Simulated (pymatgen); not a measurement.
# Pb₂O₃: powder lines when the lattice is scaled

Pb₂O₃, monoclinic, space group P2₁/m (No. 11); a = 3.357 Å, b = 8.195 Å, c = 5.811 Å and β = 105.8° (computed by DFT). Kinematic patterns for Mo Kα radiation (0.7107 Å), computed for this cell and for copies with all axes scaled by −1.0 % and +2.0 %.

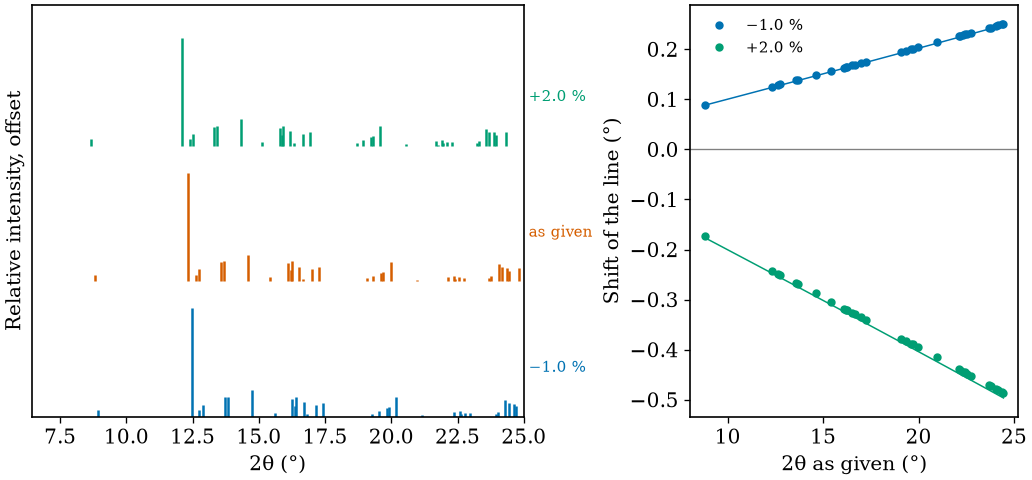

When every axis grows by 2.0 %, (011) at 8.83° moves by −0.17° and (201̄) at 24.45° by −0.49°. Differentiating Bragg's law gives Δ(2θ) = −2 tan θ · Δd/d (the curves on the right), so the same strain shifts lines at high angles most. That's why lattice constants are best taken from them. Whether Pb₂O₃ takes this structure at room conditions isn't tested here.

Run times and hardware (pymatgen, X-ray powder pattern, Pb2O3): 3 runs, 2.3 to 2.4 s each, on 1 thread of AMD EPYC 7R43 (Zen 3), shared host.
